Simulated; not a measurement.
**Geometry relaxation of LaOsN$_{3}$ (part 1 of 3)**

- system: LaOsN$_{3}$ (10 atoms in the cell)
- method: DFT r2SCAN, scalar-relativistic, plane waves, PAW, no spin polarisation

The structure derives from a Materials Project entry. Figures and captions count atoms from 1; the log counts them from 0 in places.

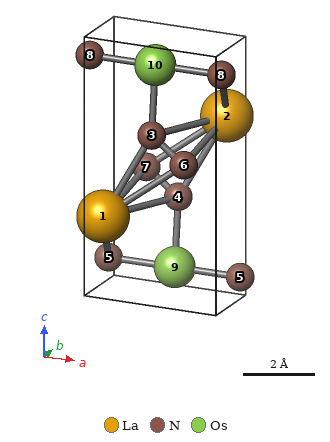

The input geometry (ball-and-stick view of the cell of the calculation, seen slightly off an axis; atoms are numbered from 1 in the order of the input). An atom can appear more than once, as a periodic image.

**Input**
```yaml
crystal:
  lattice:
    - [3.8120233426, 0.0, -0.0060957237]
    - [0.0, 4.7421161223, 0.0]
    - [-0.9233567979, 0.0, 7.3126934558]
  atoms:
    - { symbol: La, position: [0.0861920049, 0.25, 0.2934317809] }
    - { symbol: La, position: [0.9138079951, 0.75, 0.7065682191] }
    - { symbol: "N", position: [0.4551069746, 0.25, 0.6346269476] }
    - { symbol: "N", position: [0.5448930254, 0.75, 0.3653730524] }
    - { symbol: "N", position: [0.0148884821, 0.75, 0.090636978] }
    - { symbol: "N", position: [0.6985828569, 0.25, 0.5385482622] }
    - { symbol: "N", position: [0.3014171431, 0.75, 0.4614517378] }
    - { symbol: "N", position: [0.9851115179, 0.25, 0.909363022] }
    - { symbol: Os, position: [0.5172290349, 0.75, 0.091219333] }
    - { symbol: Os, position: [0.4827709651, 0.25, 0.908780667] }
basis:
  ecutwfc: 500
kpoints:
  mp_grid: { grid: [8, 8, 4] }
hamiltonian:
  xc: r2scan
scf:
  occupations: { method: gaussian, width: 0.05 }
output:
  forces: true
  stress: true
  eigenvalues: true
relax:
  adjacent_minimum: "off"
  f_tol: 0.005
  max_steps: 80
  cell: { stress_tol: 0.05 }
```

Machine: 8 threads of Arm Neoverse V1, 24 GiB of memory available, shared host.

Launch command:
```bash
dft run input.yaml --threads 8 --pin off --max-ram 14336MiB --backend cpu --events-out ev --progress --plain --runs-dir out
```

**The program's output**
```
Engine: dft, aarch64-unknown-linux-gnu
Pseudopotentials: kind: paw
Pseudopotential: La, paw, valence charge 11, recommended cutoff 500 eV (meta_gga), La.paw
Pseudopotential: N, paw, valence charge 5, recommended cutoff 500 eV (meta_gga), N.paw
Pseudopotential: Os, paw, valence charge 16, recommended cutoff 500 eV (meta_gga), Os.paw
Functional definition: r2SCAN
  parameter k0 = 0.174
  parameter k1 = 0.065
  parameter a1 = 4.9479
  exchange = r2scan_x(k0 = k0, k1 = k1, a1 = a1)
  correlation = r2scan_c
Crystal: 10 atoms, lattice volume = 132.165 Å³
Basis set: ecut = 500 eV, 3331 PW (Γ), exchange–correlation on 120×144×216 points (64 copies of the dense FFT grid, shifted against one another)
Bands: 52, of which v1, the nominal top of the filled ones, is band 42 counted from 1 (41 counted from 0)
Symmetry: 4 space group operations
Space group: P21/m (ITA 11), of the structure as read, at distance tolerance 5.1e-5 Å
k-points: 90 of 256
Non-local potential: La, projectors of the file, l = 0: 3, l = 1: 2, l = 2: 2, l = 3: 3
Non-local potential: N, projectors of the file, l = 0: 2, l = 1: 2, l = 2: 1
Non-local potential: Os, projectors of the file, l = 0: 3, l = 1: 2, l = 2: 2, l = 3: 1
PAW form: soft (Blöchl's): semilocal exchange-correlation on the pseudo side does not see the compensation charge
PAW frozen core: La, regenerated for the run's functional (the file was generated under x = pbe(κ = 0.804, μ = 0.2195149727645171), c = pbe(β = 0.06672455060314922))
PAW frozen core: N, regenerated for the run's functional (the file was generated under x = pbe(κ = 0.804, μ = 0.2195149727645171), c = pbe(β = 0.06672455060314922))
PAW frozen core: Os, regenerated for the run's functional (the file was generated under x = pbe(κ = 0.804, μ = 0.2195149727645171), c = pbe(β = 0.06672455060314922))
PAW one-centre angular grid: La, 974 points (default); XC on 160 Gauss nodes
PAW one-centre angular grid: N, 302 points (default); XC on 160 Gauss nodes
PAW one-centre angular grid: Os, 590 points (default); XC on 160 Gauss nodes
Initial density: superposition of atomic densities (neutral atoms: chi_scale 0, normalization atom), corrected by the library's trained network
Initial wavefunctions: pseudopotential atomic-orbital guess
Functional: x = r2scan, c = r2scan; τ floored in thin density (d = 2e-4 eV/Å³)
SCF iter   1: F=—  HF=-37638.095491 eV  |F-HF|=—  |Δ(HF+E_count)|=         —  Δρ=1.75e-2  dr2=6.11e-1  dr2_τ=7.12e-1  ethr=1.77e-3  ⟨swp⟩=7.3  Hψ=19538  notcnv=0  defer=54
preconditioner: auto → Kerker (q_TF=auto, 2.530 Å⁻¹)  [metal: Δε(μ)=0.009 eV  Ē_g=11.453 eV  σ=0.050 eV  W_gap=0.11  n_scr=34 (ndim 8)  ℏωp=25.8 eV  f_vac=0.000  D(μ)=4.94/eV (n_scr^D=42)]
SCF iter   2: F=—  HF=-37638.246498 eV  |F-HF|=—  |Δ(HF+E_count)|=   1.51e-1  Δρ=8.76e-3  dr2=1.18e-1  dr2_τ=3.47e-2  ethr=7.28e-4  ⟨swp⟩=3.5  Hψ=8503  notcnv=0  defer=392
SCF iter   3: F=—  HF=-37638.233128 eV  |F-HF|=—  |Δ(HF+E_count)|=   1.34e-2  Δρ=4.63e-3  dr2=3.49e-2  dr2_τ=3.70e-3  ethr=1.41e-4  ⟨swp⟩=3.5  Hψ=7816  notcnv=0  defer=392
SCF iter   4: F=—  HF=-37638.229593 eV  |F-HF|=—  |Δ(HF+E_count)|=   3.54e-3  Δρ=1.23e-3  dr2=2.01e-3  dr2_τ=2.42e-4  ethr=4.16e-5  ⟨swp⟩=3.6  Hψ=7798  notcnv=0  defer=390
SCF iter   5: F=—  HF=-37638.229789 eV  |F-HF|=—  |Δ(HF+E_count)|=   1.96e-4  Δρ=6.42e-4  dr2=7.41e-4  dr2_τ=1.09e-4  ethr=2.40e-6  ⟨swp⟩=2.0  Hψ=7695  notcnv=0  defer=391
SCF iter   6: F=—  HF=-37638.229766 eV  |F-HF|=—  |Δ(HF+E_count)|=   2.30e-5  Δρ=1.87e-4  dr2=5.36e-5  dr2_τ=2.95e-6  ethr=8.83e-7  ⟨swp⟩=2.0  Hψ=6411  notcnv=0  defer=391
SCF iter   7: F=—  HF=-37638.229776 eV  |F-HF|=—  |Δ(HF+E_count)|=   1.03e-5  Δρ=8.80e-5  dr2=1.02e-5  dr2_τ=1.92e-6  ethr=6.38e-8  ⟨swp⟩=2.0  Hψ=7719  notcnv=0  defer=391
SCF iter   8: F=—  HF=-37638.229775 eV  |F-HF|=—  |Δ(HF+E_count)|=   6.72e-7  Δρ=2.51e-5  dr2=1.13e-6  dr2_τ=7.94e-8  ethr=1.22e-8  ⟨swp⟩=2.0  Hψ=7175  notcnv=0  defer=391
SCF iter   9: F=—  HF=-37638.229775 eV  |F-HF|=—  |Δ(HF+E_count)|=   1.48e-7  Δρ=1.18e-5  dr2=2.40e-7  dr2_τ=2.08e-8  ethr=1.35e-9  ⟨swp⟩=2.0  Hψ=7188  notcnv=0  defer=391
SCF iter  10: F=-37638.229775 eV  HF=-37638.229775 eV  |F-HF|=1.18e-8  |Δ(HF+E_count)|=   1.20e-8  Δρ=2.76e-6  dr2=2.60e-8  dr2_τ=1.76e-9  ethr=1.19e-10  ⟨swp⟩=17.4  Hψ=24322  notcnv=0
SCF 1 converged in 10 iterations: F = -37638.229775 eV  dr2 = 2.60e-8
  greatest PAW one-centre occupation: 1.000 electrons in one spin orbital (limit 2), on the Os atom at site 9 (counted from 0), in its partial waves of l = 0
relax step   1: F+E_penalty+E_count = -37638.22977529 eV  Δ(F+E_penalty+E_count) = +0.000e0 eV  max|allowed force component| = 9.712e-2 eV/Å  Δτ_max = 0.0000 Å  P = -0.102 GPa  Ω = 132.165 Å³  (10 SCF iters, dr2 threshold 1.00e-7 eV, accepted)
Crystal: 10 atoms, lattice volume = 132.125 Å³
Basis set: ecut = 500 eV, 3321 PW (Γ), exchange–correlation on 120×144×216 points (64 copies of the dense FFT grid, shifted against one another)
Initial density: handed on by an earlier stage of this run
Initial wavefunctions: those handed on with the density
iter 1 solved again at ethr=7.90e-4 eV; its pass at ethr=3.10e-3 eV (dr2=6.63e-1 eV) is discarded
SCF iter   1: F=—  HF=-37638.201574 eV  |F-HF|=—  |Δ(HF+E_count)|=         —  Δρ=1.20e-2  dr2=6.61e-1  dr2_τ=2.69e-1  ethr=7.90e-4  ⟨swp⟩=1.6  Hψ=25029  notcnv=0
preconditioner: auto → Kerker (q_TF=auto, 2.530 Å⁻¹)  [metal: Δε(μ)=0.007 eV  Ē_g=11.253 eV  σ=0.050 eV  W_gap=0.08  n_scr=36 (ndim 8)  ℏωp=25.8 eV  f_vac=0.000  D(μ)=3.82/eV (n_scr^D=30)]
SCF iter   2: F=—  HF=-37638.236338 eV  |F-HF|=—  |Δ(HF+E_count)|=   3.48e-2  Δρ=4.75e-3  dr2=3.16e-2  dr2_τ=1.73e-2  ethr=7.87e-4  ⟨swp⟩=3.0  Hψ=5764  notcnv=0
SCF iter   3: F=—  HF=-37638.234829 eV  |F-HF|=—  |Δ(HF+E_count)|=   1.51e-3  Δρ=2.37e-3  dr2=2.58e-2  dr2_τ=7.79e-4  ethr=3.76e-5  ⟨swp⟩=2.3  Hψ=7507  notcnv=0  defer=21
SCF iter   4: F=—  HF=-37638.232273 eV  |F-HF|=—  |Δ(HF+E_count)|=   2.56e-3  Δρ=1.03e-3  dr2=2.58e-3  dr2_τ=4.99e-4  ethr=3.07e-5  ⟨swp⟩=2.4  Hψ=7195  notcnv=0  defer=21
SCF iter   5: F=—  HF=-37638.231971 eV  |F-HF|=—  |Δ(HF+E_count)|=   3.02e-4  Δρ=5.29e-4  dr2=3.41e-4  dr2_τ=2.20e-5  ethr=3.07e-6  ⟨swp⟩=2.2  Hψ=6937  notcnv=0  defer=21
SCF iter   6: F=—  HF=-37638.232029 eV  |F-HF|=—  |Δ(HF+E_count)|=   5.75e-5  Δρ=1.77e-4  dr2=5.11e-5  dr2_τ=5.05e-6  ethr=4.06e-7  ⟨swp⟩=2.0  Hψ=6535  notcnv=0  defer=21
SCF iter   7: F=—  HF=-37638.232026 eV  |F-HF|=—  |Δ(HF+E_count)|=   2.81e-6  Δρ=7.30e-5  dr2=7.83e-6  dr2_τ=1.84e-6  ethr=6.08e-8  ⟨swp⟩=2.0  Hψ=7210  notcnv=0  defer=22
SCF iter   8: F=-37638.232026 eV  HF=-37638.232026 eV  |F-HF|=1.33e-7  |Δ(HF+E_count)|=   9.94e-8  Δρ=1.94e-5  dr2=4.08e-7  dr2_τ=2.71e-8  ethr=1.19e-9  ⟨swp⟩=13.6  Hψ=27735  notcnv=0
SCF 2 converged in 8 iterations: F = -37638.232026 eV  dr2 = 4.08e-7
relax step   2: F+E_penalty+E_count = -37638.23202579 eV  Δ(F+E_penalty+E_count) = -2.250e-3 eV  max|allowed force component| = 2.707e-1 eV/Å  Δτ_max = 0.0327 Å  P = +0.116 GPa  Ω = 132.125 Å³  energy of the carried Pulay correction = +1.959e-5 eV  (8 SCF iters, dr2 threshold 1.00e-6 eV, accepted)
Crystal: 10 atoms, lattice volume = 132.509 Å³
Basis set: ecut = 500 eV, 3329 PW (Γ), exchange–correlation on 120×144×216 points (64 copies of the dense FFT grid, shifted against one another)
iter 1 solved again at ethr=1.07e-4 eV; its pass at ethr=3.10e-3 eV (dr2=8.99e-2 eV) is discarded
SCF iter   1: F=—  HF=-37638.221019 eV  |F-HF|=—  |Δ(HF+E_count)|=         —  Δρ=4.95e-3  dr2=8.91e-2  dr2_τ=7.21e-2  ethr=1.07e-4  ⟨swp⟩=1.6  Hψ=20886  notcnv=0
preconditioner: auto → Kerker (q_TF=auto, 2.529 Å⁻¹)  [metal: Δε(μ)=0.012 eV  Ē_g=11.261 eV  σ=0.050 eV  W_gap=0.13  n_scr=36 (ndim 8)  ℏωp=25.8 eV  f_vac=0.000  D(μ)=4.97/eV (n_scr^D=42)]
SCF iter   2: F=—  HF=-37638.235232 eV  |F-HF|=—  |Δ(HF+E_count)|=   1.42e-2  Δρ=2.43e-3  dr2=4.75e-3  dr2_τ=2.64e-3  ethr=1.06e-4  ⟨swp⟩=2.4  Hψ=5812  notcnv=0
SCF iter   3: F=—  HF=-37638.235050 eV  |F-HF|=—  |Δ(HF+E_count)|=   1.82e-4  Δρ=1.20e-3  dr2=3.71e-3  dr2_τ=1.71e-4  ethr=5.66e-6  ⟨swp⟩=2.1  Hψ=7461  notcnv=0
SCF iter   4: F=—  HF=-37638.234809 eV  |F-HF|=—  |Δ(HF+E_count)|=   2.41e-4  Δρ=3.52e-4  dr2=4.19e-4  dr2_τ=7.05e-5  ethr=4.41e-6  ⟨swp⟩=2.0  Hψ=7239  notcnv=0
SCF iter   5: F=—  HF=-37638.234772 eV  |F-HF|=—  |Δ(HF+E_count)|=   3.64e-5  Δρ=2.15e-4  dr2=8.15e-5  dr2_τ=3.70e-6  ethr=4.99e-7  ⟨swp⟩=2.3  Hψ=6944  notcnv=0
SCF iter   6: F=—  HF=-37638.234777 eV  |F-HF|=—  |Δ(HF+E_count)|=   4.72e-6  Δρ=6.31e-5  dr2=6.96e-6  dr2_τ=6.14e-7  ethr=9.71e-8  ⟨swp⟩=2.3  Hψ=7151  notcnv=0
SCF iter   7: F=—  HF=-37638.234777 eV  |F-HF|=—  |Δ(HF+E_count)|=   2.51e-7  Δρ=4.21e-5  dr2=2.57e-6  dr2_τ=5.16e-7  ethr=8.28e-9  ⟨swp⟩=2.0  Hψ=7565  notcnv=0
SCF iter   8: F=-37638.234777 eV  HF=-37638.234777 eV  |F-HF|=2.65e-8  |Δ(HF+E_count)|=   3.83e-7  Δρ=8.04e-6  dr2=6.59e-8  dr2_τ=5.72e-9  ethr=1.19e-9  ⟨swp⟩=10.9  Hψ=22834  notcnv=0
SCF 3 converged in 8 iterations: F = -37638.234777 eV  dr2 = 6.59e-8
relax step   3: F+E_penalty+E_count = -37638.23477698 eV  Δ(F+E_penalty+E_count) = -2.751e-3 eV  max|allowed force component| = 1.212e-1 eV/Å  Δτ_max = 0.0142 Å  P = -0.339 GPa  Ω = 132.509 Å³  energy of the carried Pulay correction = -1.667e-4 eV  (8 SCF iters, dr2 threshold 1.00e-6 eV, accepted)
Crystal: 10 atoms, lattice volume = 132.240 Å³
Basis set: ecut = 500 eV, 3325 PW (Γ), exchange–correlation on 120×144×216 points (64 copies of the dense FFT grid, shifted against one another)
iter 1 solved again at ethr=1.27e-6 eV; its pass at ethr=3.10e-3 eV (dr2=1.07e-3 eV) is discarded
SCF iter   1: F=—  HF=-37638.231992 eV  |F-HF|=—  |Δ(HF+E_count)|=         —  Δρ=7.93e-4  dr2=1.08e-3  dr2_τ=9.58e-3  ethr=1.27e-6  ⟨swp⟩=2.2  Hψ=22878  notcnv=0
preconditioner: auto → Kerker (q_TF=auto, 2.530 Å⁻¹)  [metal: Δε(μ)=0.001 eV  Ē_g=11.264 eV  σ=0.050 eV  W_gap=0.01  n_scr=36 (ndim 8)  ℏωp=25.8 eV  f_vac=0.000  D(μ)=5.25/eV (n_scr^D=44)]
SCF iter   2: F=—  HF=-37638.235378 eV  |F-HF|=—  |Δ(HF+E_count)|=   3.39e-3  Δρ=4.25e-4  dr2=1.31e-4  dr2_τ=5.42e-5  ethr=1.27e-6  ⟨swp⟩=2.0  Hψ=8288  notcnv=0
SCF iter   3: F=—  HF=-37638.235382 eV  |F-HF|=—  |Δ(HF+E_count)|=   4.37e-6  Δρ=2.33e-4  dr2=4.72e-5  dr2_τ=4.98e-6  ethr=1.56e-7  ⟨swp⟩=1.7  Hψ=5200  notcnv=0
SCF iter   4: F=—  HF=-37638.235386 eV  |F-HF|=—  |Δ(HF+E_count)|=   3.81e-6  Δρ=5.89e-5  dr2=5.01e-6  dr2_τ=8.75e-7  ethr=5.62e-8  ⟨swp⟩=2.0  Hψ=6926  notcnv=0
SCF iter   5: F=—  HF=-37638.235385 eV  |F-HF|=—  |Δ(HF+E_count)|=   3.34e-7  Δρ=2.88e-5  dr2=1.04e-6  dr2_τ=9.27e-8  ethr=1.19e-9  ⟨swp⟩=9.9  Hψ=23119  notcnv=0
SCF iter   6: F=-37638.235385 eV  HF=-37638.235386 eV  |F-HF|=1.03e-7  |Δ(HF+E_count)|=   1.09e-7  Δρ=1.18e-5  dr2=2.45e-7  dr2_τ=3.53e-8  ethr=1.19e-9  ⟨swp⟩=5.2  Hψ=16411  notcnv=0
SCF 4 converged in 6 iterations: F = -37638.235385 eV  dr2 = 2.45e-7
relax step   4: F+E_penalty+E_count = -37638.23538546 eV  Δ(F+E_penalty+E_count) = -6.085e-4 eV  max|allowed force component| = 7.441e-2 eV/Å  Δτ_max = 0.0050 Å  P = +0.010 GPa  Ω = 132.240 Å³  energy of the carried Pulay correction = -3.643e-5 eV  (6 SCF iters, dr2 threshold 1.00e-6 eV, accepted)
Crystal: 10 atoms, lattice volume = 132.353 Å³
iter 1 solved again at ethr=1.82e-6 eV; its pass at ethr=3.10e-3 eV (dr2=1.53e-3 eV) is discarded
SCF iter   1: F=—  HF=-37638.234882 eV  |F-HF|=—  |Δ(HF+E_count)|=         —  Δρ=6.64e-4  dr2=1.53e-3  dr2_τ=2.52e-3  ethr=1.82e-6  ⟨swp⟩=1.5  Hψ=19871  notcnv=0
preconditioner: auto → Kerker (q_TF=auto, 2.529 Å⁻¹)  [metal: Δε(μ)=0.004 eV  Ē_g=11.263 eV  σ=0.050 eV  W_gap=0.04  n_scr=36 (ndim 8)  ℏωp=25.8 eV  f_vac=0.000  D(μ)=5.27/eV (n_scr^D=44)]
SCF iter   2: F=—  HF=-37638.235620 eV  |F-HF|=—  |Δ(HF+E_count)|=   7.38e-4  Δρ=3.14e-4  dr2=8.05e-5  dr2_τ=5.08e-5  ethr=1.82e-6  ⟨swp⟩=2.9  Hψ=7818  notcnv=0
SCF iter   3: F=—  HF=-37638.235620 eV  |F-HF|=—  |Δ(HF+E_count)|=   3.82e-8  Δρ=1.65e-4  dr2=6.31e-5  dr2_τ=2.75e-6  ethr=9.59e-8  ⟨swp⟩=2.6  Hψ=7557  notcnv=0
SCF iter   4: F=—  HF=-37638.235616 eV  |F-HF|=—  |Δ(HF+E_count)|=   3.55e-6  Δρ=5.18e-5  dr2=5.91e-6  dr2_τ=1.16e-6  ethr=7.51e-8  ⟨swp⟩=2.1  Hψ=7384  notcnv=0
SCF iter   5: F=—  HF=-37638.235616 eV  |F-HF|=—  |Δ(HF+E_count)|=   5.16e-7  Δρ=2.99e-5  dr2=1.36e-6  dr2_τ=8.73e-8  ethr=7.04e-9  ⟨swp⟩=2.0  Hψ=6396  notcnv=0
SCF iter   6: F=-37638.235616 eV  HF=-37638.235616 eV  |F-HF|=1.51e-7  |Δ(HF+E_count)|=   1.03e-7  Δρ=8.27e-6  dr2=2.00e-7  dr2_τ=2.24e-8  ethr=4.12e-10  ⟨swp⟩=8.5  Hψ=21114  notcnv=0
SCF 5 converged in 6 iterations: F = -37638.235616 eV  dr2 = 2.00e-7
relax step   5: F+E_penalty+E_count = -37638.23561571 eV  Δ(F+E_penalty+E_count) = -2.302e-4 eV  max|allowed force component| = 6.372e-2 eV/Å  Δτ_max = 0.0026 Å  P = -0.073 GPa  Ω = 132.353 Å³  energy of the carried Pulay correction = -9.104e-5 eV  (6 SCF iters, dr2 threshold 3.46e-7 eV, accepted)
Crystal: 10 atoms, lattice volume = 132.406 Å³
iter 1 solved again at ethr=2.48e-5 eV; its pass at ethr=3.10e-3 eV (dr2=2.09e-2 eV) is discarded
SCF iter   1: F=—  HF=-37638.234778 eV  |F-HF|=—  |Δ(HF+E_count)|=         —  Δρ=1.89e-3  dr2=2.05e-2  dr2_τ=6.99e-3  ethr=2.48e-5  ⟨swp⟩=1.5  Hψ=19781  notcnv=0
preconditioner: auto → Kerker (q_TF=auto, 2.529 Å⁻¹)  [metal: Δε(μ)=0.002 eV  Ē_g=11.268 eV  σ=0.050 eV  W_gap=0.03  n_scr=36 (ndim 8)  ℏωp=25.8 eV  f_vac=0.000  D(μ)=5.23/eV (n_scr^D=44)]
SCF iter   2: F=—  HF=-37638.235999 eV  |F-HF|=—  |Δ(HF+E_count)|=   1.22e-3  Δρ=7.58e-4  dr2=1.01e-3  dr2_τ=5.77e-4  ethr=2.44e-5  ⟨swp⟩=1.5  Hψ=4839  notcnv=0
SCF iter   3: F=—  HF=-37638.235921 eV  |F-HF|=—  |Δ(HF+E_count)|=   7.74e-5  Δρ=3.52e-4  dr2=9.59e-4  dr2_τ=3.09e-5  ethr=1.20e-6  ⟨swp⟩=2.0  Hψ=6668  notcnv=0
SCF iter   4: F=—  HF=-37638.235809 eV  |F-HF|=—  |Δ(HF+E_count)|=   1.12e-4  Δρ=1.65e-4  dr2=7.89e-5  dr2_τ=1.40e-5  ethr=1.14e-6  ⟨swp⟩=2.1  Hψ=7422  notcnv=0
SCF iter   5: F=—  HF=-37638.235800 eV  |F-HF|=—  |Δ(HF+E_count)|=   9.23e-6  Δρ=9.47e-5  dr2=9.38e-6  dr2_τ=8.04e-7  ethr=9.39e-8  ⟨swp⟩=2.4  Hψ=7277  notcnv=0
SCF iter   6: F=—  HF=-37638.235802 eV  |F-HF|=—  |Δ(HF+E_count)|=   2.31e-6  Δρ=1.99e-5  dr2=5.10e-7  dr2_τ=1.33e-7  ethr=1.12e-8  ⟨swp⟩=2.6  Hψ=7642  notcnv=0
SCF iter   7: F=-37638.235803 eV  HF=-37638.235803 eV  |F-HF|=1.45e-8  |Δ(HF+E_count)|=   8.94e-8  Δρ=6.79e-6  dr2=4.21e-8  dr2_τ=4.01e-9  ethr=3.02e-10  ⟨swp⟩=10.2  Hψ=22883  notcnv=0
SCF 6 converged in 7 iterations: F = -37638.235803 eV  dr2 = 4.21e-8
relax step   6: F+E_penalty+E_count = -37638.23580259 eV  Δ(F+E_penalty+E_count) = -1.869e-4 eV  max|allowed force component| = 3.060e-2 eV/Å  Δτ_max = 0.0055 Å  P = +0.022 GPa  Ω = 132.406 Å³  energy of the carried Pulay correction = -1.167e-4 eV  (7 SCF iters, dr2 threshold 2.54e-7 eV, accepted)
Crystal: 10 atoms, lattice volume = 132.432 Å³
iter 1 solved again at ethr=6.41e-7 eV; its pass at ethr=3.10e-3 eV (dr2=5.39e-4 eV) is discarded
SCF iter   1: F=—  HF=-37638.235851 eV  |F-HF|=—  |Δ(HF+E_count)|=         —  Δρ=5.65e-4  dr2=5.29e-4  dr2_τ=5.35e-4  ethr=6.41e-7  ⟨swp⟩=2.0  Hψ=22648  notcnv=0
preconditioner: auto → Kerker (q_TF=auto, 2.529 Å⁻¹)  [metal: Δε(μ)=0.003 eV  Ē_g=11.266 eV  σ=0.050 eV  W_gap=0.03  n_scr=36 (ndim 8)  ℏωp=25.8 eV  f_vac=0.000  D(μ)=5.28/eV (n_scr^D=44)]
SCF iter   2: F=—  HF=-37638.235918 eV  |F-HF|=—  |Δ(HF+E_count)|=   6.74e-5  Δρ=2.74e-4  dr2=4.35e-5  dr2_τ=1.47e-5  ethr=6.29e-7  ⟨swp⟩=2.0  Hψ=6604  notcnv=0
SCF iter   3: F=—  HF=-37638.235907 eV  |F-HF|=—  |Δ(HF+E_count)|=   1.16e-5  Δρ=1.31e-4  dr2=2.58e-5  dr2_τ=1.33e-6  ethr=5.18e-8  ⟨swp⟩=2.2  Hψ=6178  notcnv=0
SCF iter   4: F=—  HF=-37638.235906 eV  |F-HF|=—  |Δ(HF+E_count)|=   7.88e-7  Δρ=3.38e-5  dr2=2.41e-6  dr2_τ=4.64e-7  ethr=3.07e-8  ⟨swp⟩=2.3  Hψ=7519  notcnv=0
SCF iter   5: F=—  HF=-37638.235906 eV  |F-HF|=—  |Δ(HF+E_count)|=   1.16e-7  Δρ=1.96e-5  dr2=9.42e-7  dr2_τ=6.44e-8  ethr=2.87e-9  ⟨swp⟩=2.2  Hψ=6670  notcnv=0
SCF iter   6: F=-37638.235906 eV  HF=-37638.235906 eV  |F-HF|=1.07e-8  |Δ(HF+E_count)|=   1.71e-8  Δρ=3.85e-6  dr2=2.99e-8  dr2_τ=3.56e-9  ethr=6.97e-11  ⟨swp⟩=7.0  Hψ=23813  notcnv=0
SCF 7 converged in 6 iterations: F = -37638.235906 eV  dr2 = 2.99e-8
relax step   7: F+E_penalty+E_count = -37638.23590593 eV  Δ(F+E_penalty+E_count) = -1.033e-4 eV  max|allowed force component| = 1.296e-2 eV/Å  Δτ_max = 0.0026 Å  P = -0.020 GPa  Ω = 132.432 Å³  energy of the carried Pulay correction = -1.293e-4 eV  (6 SCF iters, dr2 threshold 5.85e-8 eV, accepted)
Crystal: 10 atoms, lattice volume = 132.415 Å³
iter 1 solved again at ethr=5.43e-8 eV; its pass at ethr=3.10e-3 eV (dr2=4.56e-5 eV) is discarded
```

Timing: the r2SCAN cell relaxation behind this (10 atoms in its input) took 2.1 min (wall time) on 8 threads of Arm Neoverse V1. The machine was shared with other jobs. The program was a development build.
